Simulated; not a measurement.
# GdIn: exchange against strain, a fit and a prediction

How does one exchange coupling of GdIn follow strain? One row of the series is withheld as a test of the fit.

Main program and level: unnamed code; LDA with U = 6 eV on Gd f; plane-wave spin-polarised DFT, collinear, default PAW files, exchange couplings from one run's states.

**1. Starting point**

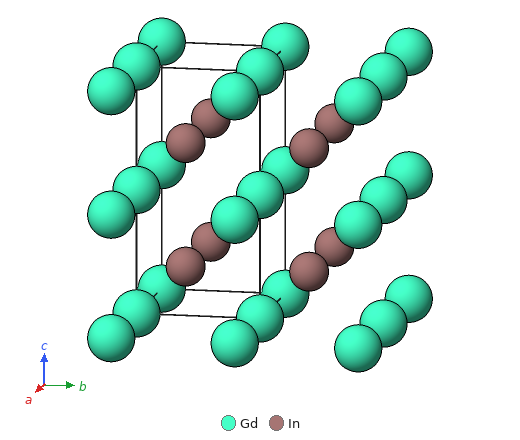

Start, viewed slightly off an axis; gadolinium teal, indium brown. 2×2×1 cells are drawn. Some periodic images of atoms are drawn too.

As a file:

```cif
data_structure
_symmetry_space_group_name_H-M 'P 1'
_symmetry_Int_Tables_number 1
_cell_length_a 3.8300
_cell_length_b 3.8300
_cell_length_c 7.6600
_cell_angle_alpha 90.000
_cell_angle_beta 90.000
_cell_angle_gamma 90.000
_cell_volume 112.36
loop_
_atom_site_label
_atom_site_type_symbol
_atom_site_fract_x
_atom_site_fract_y
_atom_site_fract_z
_atom_site_occupancy
Gd1 Gd 0.00000 0.00000 0.00000 1
Gd2 Gd 0.00000 0.00000 0.50000 1
In3 In 0.50000 0.50000 0.25000 1
In4 In 0.50000 0.50000 0.75000 1
```

**2. The reference run**

Input file input.yaml:

```yaml
crystal:
  lattice:
    - [3.83, 0.0, 0.0]
    - [0.0, 3.83, 0.0]
    - [0.0, 0.0, 7.66]
  atoms:
    - { symbol: Gd, position: [0.0, 0.0, 0.0], spin: 7.3 }
    - { symbol: Gd, position: [0.0, 0.0, 0.5], spin: -7.3 }
    - { symbol: In, position: [0.5, 0.5, 0.25] }
    - { symbol: In, position: [0.5, 0.5, 0.75] }
magnetization:
  spin_polarized: true
kpoints:
  mp_grid: { grid: [10, 10, 5] }
  band_path:
    path:
      - [0.0, 0.0, 0.0]
      - [0.0, 0.5, 0.0]
      - [0.5, 0.5, 0.0]
      - [0.0, 0.0, 0.0]
      - [0.0, 0.0, 0.5]
      - [0.0, 0.5, 0.5]
      - [0.5, 0.5, 0.5]
    npoints: 11
hamiltonian:
  xc: lda
  hubbard:
    sites: [{ species: Gd, l: f, u_eff: 6.0 }]
    projectors: ortho-atomic
scf:
  occupations: { method: fermi_dirac, width: 0.1 }
  lower_state_search: "off"
output:
  write_bands: true
  eigenstates:
    nscf_kmesh: { grid: [10, 10, 5] }
    top_band: c93
    exchange_couplings: { magnetic: [{ species: Gd }] }
checkpoint:
  read: ground.run
```

Started as:

```console
> dft run input.yaml --threads 4 --pin off --max-ram 8192MiB --backend cpu --events-out ev --progress --plain --runs-dir out
```

Numbers of over 12 decimals in the logs are rounded to 6 here.

The log of the run:

```text
[...]
k-point 1 ↑: bands = [... 27 lower, 8.5975, 11.2856, 11.4171, 12.2330, 12.5321, 12.5321, 13.9497, 14.0347, ... 11 higher]
  k-point 2 ↑: bands = [... 27 lower, 9.7309, 10.8421, 11.3072, 12.1921, 12.8067, 12.8067, 13.5943, 13.5943, ... 11 higher]
  k-point 62 ↓: bands = [... 27 lower, 9.7974, 9.7974, 10.2288, 10.2288, 11.7844, 12.3298, 13.3039, 13.5048, ... 11 higher]
Occupation matrices written to <dir>
[key lines of the parts left out:]
SCF converged after 2 iterations
Magnetization: -0.0000 μB (31.0000 up, 31.0000 down)
Free energy (F): -29169.656249 eV
Fermi energy:    11.878466 eV
```

Run time: 6.6 min. Hardware: 4 threads of Arm Neoverse V2, shared host; peak memory 2.9 GiB.

The state is antiferromagnetic, the couplings are taken by the formula for constrained moments, and E = −Σ J_ij e_i·e_j over ordered pairs of unit vectors. The series follows the Gd–Gd pairs at 3.83 Å that are the strongest in this run (other pairs at that distance have 1.76 to 1.76 meV and are not followed). The other runs scale the cell and the atoms with it by 1 + ε, without relaxing, and converge the same order anew.

**3. The series**

| strain ε (%) | J (meV) | mean-field temperature (K) | largest moment (μB) | cheapest rotation on the mesh | gap |
| --- | --- | --- | --- | --- | --- |
| -4 | 1.527 | 86.2 | 7.23 | not negative | none |
| -2 | ? | ? | ? | ? | ? |
| 0 | 1.945 | 90.2 | 7.27 | not negative | none |
| +2 | 2.193 | 98.6 | 7.28 | negative | none |
| +4 | 2.433 | 109 | 7.30 | negative | none |

The cheapest rotation is the lowest energy of a small turn of the moments; a negative one marks a state that is not the lowest by its couplings. Wanted: J at strain ε = -2 %.

**4. The fit**

J is a net of several terms, and no law is assured; as a first guess try a power of the distance, |J| ∝ d^(−n), a straight line of ln|J| against ln(1 + ε): ln|J| = a + b ln(1 + ε), with n = −b.

| x = ln(1 + ε) | y = ln\|J\| | x − x̄ | y − ȳ | fit |
| --- | --- | --- | --- | --- |
| -0.04082 | 0.4233 | -0.0454 | -0.267 | 0.4251 |
| 0 | 0.6653 | -0.00455 | -0.0255 | 0.6641 |
| 0.01980 | 0.7853 | 0.0153 | 0.0945 | 0.7800 |
| 0.03922 | 0.8891 | 0.0347 | 0.198 | 0.8937 |

With x̄ = 0.004550 and ȳ = 0.6907, least squares gives b = Σ(x − x̄)(y − ȳ)/Σ(x − x̄)² = 5.854 and a = ȳ − b x̄ = 0.6641. At x = -0.02020 the line gives y = 0.5458, so J = 1.73 meV.

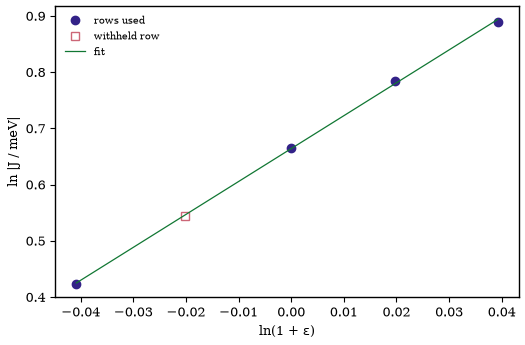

The straight-line fit, with the withheld run beside it.

**5. Results**

| Property | Result |
| --- | --- |
| J predicted by the fit | 1.73 meV |
| J of the withheld run | 1.72 meV |
| mean-field temperature of the withheld run | 89.5 K |
| largest moment of the withheld run | 7.25 μB |
| its cheapest rotation and gap | not negative, none |

**Reading.** The fit predicts 1.73 meV, and the withheld run gave 1.72 meV: a miss of under 1 %. The line holds the rows used within 1 % of J. The mean exponent is n = -5.9; between neighbouring rows it runs from -6.1 to -5.3. This coupling grows as the lattice expands, against what falling overlap alone would give. In 3 of the 5 runs the program gave no Tyablikov temperature (mean unsettled and state not lowest). At -4 and -2 another pair is stronger than the one followed. Where the cheapest rotation is negative the state is not the lowest by its own couplings, or nearly so, and the mean-field temperature can be that of another order; the fit is made on J alone.

To bear in mind: Computed site moments are counted inside spheres whose size follows the cell. Atoms were strained with the cell and not relaxed. Couplings of f moments are uncertain: rigid ones can be several times the constrained ones, and both can miss. Temperatures are mean-field values for classical spins, which lie above the model's own transition. Against total energies, these couplings put the other orders at 18 meV («antiferro q=(0,1/2,1/2) +−», self-consistent 17), 21 meV («ferro +», self-consistent 21) and 26 meV («antiferro q=(1/2,1/2,1/2) +−», self-consistent 28) a magnetic atom above «antiferro q=(0,0,1/2) +−» (free energies at a smearing of 0.1 eV; pairs out to 10.8 Å, the last 1 Å of which moves the sums by up to 1.0e-4 meV; q in fractions of the reciprocal vectors of the smallest cell). The cell is a database entry; whether it is the phase that this substance takes at low temperature was not checked, so the results belong to this structure alone. The program's own search for lower states was off in the run that this rests on. The 4f shell is half filled, so it carries no orbital moment to first order.

[Logs and program files are shortened in this print: banners, set-up blocks, solver, clock and traceback lines can be left out without a mark of their own.]

[Logs are printed without paths, hosts, clocks, repeated set-up lines and the standing remarks that a program may print on its own settings, such as how far it seeks lower states.]

[Hosts, paths, dates, database ids (printed as entryN), source tags and the programs' standing remarks are cut or masked in the printed files.]

[Where a cell is said to come from a database of computed structures, the database is the Materials Project.]
